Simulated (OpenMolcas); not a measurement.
# Multiconfigurational calculation for Yb³⁺

System: Yb³⁺, among 6 point charges of −1 e at 2.89 Å, trigonal antiprism (D3d), axial distortion 1.13, whose field is part of the energies.
Method: state-averaged SS-CASPT2, IPEA shift 0.25, imaginary shift 0.1 hartree, closed shells 5s 5p correlated, active space 13 electrons in the shell 4f, basis ANO-RCC-VDZP, DKH2 scalar Hamiltonian, spin-orbit coupling by RASSI with atomic mean-field integrals (OpenMolcas).

Key numbers:

- outcome: converged
- energy of the lowest spin-free term: −14049.10910 hartree
- energy of the lowest spin-orbit level: −14049.12961 hartree
- CASPT2 correlation energy: −0.7814 hartree
- largest spread among components of a term: 0.7 cm⁻¹
- lowest reference weight: 0.903
- hardware: 1 thread of Arm Neoverse V1, 24 GiB of memory available, shared host
- wall time: 1.5 s

Remarks:

Caveats: point charges have no covalency.

Input:
```
&GATEWAY
Coord
1

Yb 0.0 0.0 0.0
Basis=ANO-RCC-VDZP
Group=XYZ
NoMove
AngMom=0.0 0.0 0.0
AMFI
XField
3 Angstrom 0
0.000000 2.548187 1.363393 -1.000000
2.206795 -1.274094 1.363393 -1.000000
2.206795 1.274094 -1.363393 -1.000000
&SEWARD
&RASSCF
FileOrb=start.orb
Symmetry=2
Spin=2
nActEl=13 0 0
Inactive=15 12
Ras2=0 7
CIRoot=7 7 1
SDav=7
CIMx=300
Iter=120 100
PrWF=0.3
OrbListing=Nothing
MaxOrb=0
>>> COPY $Project.JobIph JOB001
&RASSI
NrOfJobIphs=1 7
1 2 3 4 5 6 7
IphNames
JOB001
EJob
SpinOrbit
DIPRint=1.0
SOCoupling=1000.0
Subsets=2
Property=9
'ANGMOM' 1 'ANGMOM' 2 'ANGMOM' 3 'MLTPL  1' 1 'MLTPL  1' 2 'MLTPL  1' 3
'AMFI' 1 'AMFI' 2 'AMFI' 3
SOProperty=3
'ANGMOM' 1 'ANGMOM' 2 'ANGMOM' 3
>>> COPY JOB001 $Project.JobIph
&CASPT2
Multistate=7 1 2 3 4 5 6 7
NoMult
Frozen=14 9
IPEA=0.25
Imaginary=0.1
MaxIter=60
WThr=0.0 0.3 0.05
PrWF=0.5
NoMix
```

The file start.orb holds starting orbitals from an earlier step. A driver script formed the levels outside the program, from RASSI's spin-orbit matrix and the CASPT2 energies (for multi-state variants, the effective Hamiltonian), averaged over the components of each term or state. The log and the time are those of the CASPT2 step.

Run as:
```bash
OMP_NUM_THREADS=1 MOLCAS_MEM=2252 MOLCAS_PROJECT=a pymolcas a.inp > a.log  # once for each step of the input, in one work folder
```

Log (extracts):
```
--- CASPT2 ---
Orbital specifications:
      -----------------------

      Symmetry species                           1   2
                                                ag  au
      Frozen orbitals                           14   9
      Inactive orbitals                          1   3
      Active orbitals                            0   7
      Secondary orbitals                        21  13
      Deleted orbitals                           0   0
      Number of basis functions                 36  32
Type of calculation                        SS-CASPT2
      Fock operator                              state-specific
      IPEA shift                                 0.25
      Real shift                                 0.00
      Imaginary shift                            0.10
      The input orbitals will be transformed to quasi-canonical
Reference energy:      -14048.3277215290
      E2 (Non-variational):      -0.7811963911
      Shift correction:          -0.0001784693
      E2 (Variational):          -0.7813748604
      Total energy:          -14049.1090963894
      Residual norm:              0.0000005246
      Reference weight:           0.90307
      Contributions to the CASPT2 correlation energy
      Active & Virtual Only:         -0.4693047451
      One Inactive Excited:          -0.1910477008
      Two Inactive Excited:          -0.1208439452
Reference energy:      -14048.3276306307
      E2 (Non-variational):      -0.7811371784
      Shift correction:          -0.0001784056
      E2 (Variational):          -0.7813155840
      Total energy:          -14049.1089462146
      Residual norm:              0.0000004660
      Reference weight:           0.90309
      Contributions to the CASPT2 correlation energy
      Active & Virtual Only:         -0.4692696486
      One Inactive Excited:          -0.1910314589
      Two Inactive Excited:          -0.1208360708
::    CASPT2 Root  1     Total energy: -14049.10909639
::    CASPT2 Root  2     Total energy: -14049.10894621
::    CASPT2 Root  3     Total energy: -14049.10778850
::    CASPT2 Root  4     Total energy: -14049.10778837
::    CASPT2 Root  5     Total energy: -14049.10710820
::    CASPT2 Root  6     Total energy: -14049.10710490
::    CASPT2 Root  7     Total energy: -14049.10666845
```

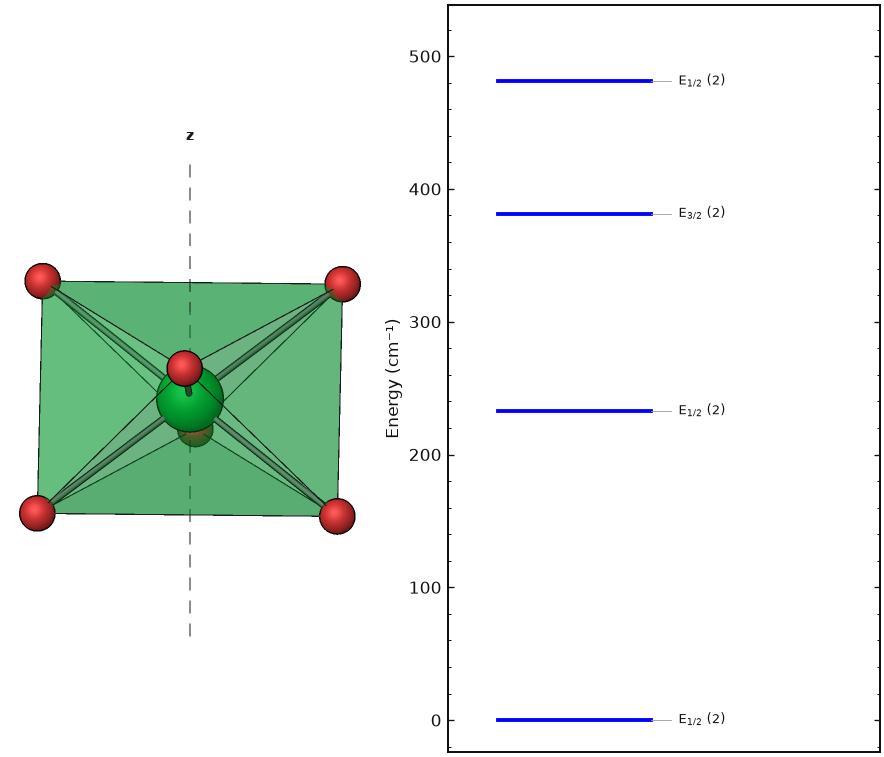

**Figure 1.** Yb³⁺ (4f¹³) among 6 point charges of −1 e at 2.89 Å, arranged as: trigonal antiprism (D3d), axial distortion 1.13, with its levels. Labels give the representation in O, Td, D4 or D3 as the site allows (double group for half-integer spin) where it could be assigned and, in brackets, the degeneracy; spin-free states, where drawn, share the zero of the spin-orbit levels. The ground level is E₁/₂, a Kramers doublet, 100 % from states of spin multiplicity 2, effective J = 3.50, with |mJ| = 7/2 the largest share (99 %). Its principal g values are 0.21, 0.21 and 7.94, easy-axis. The next level lies at 233 cm⁻¹ (E₁/₂). The lowest J multiplet spreads over 481 cm⁻¹.
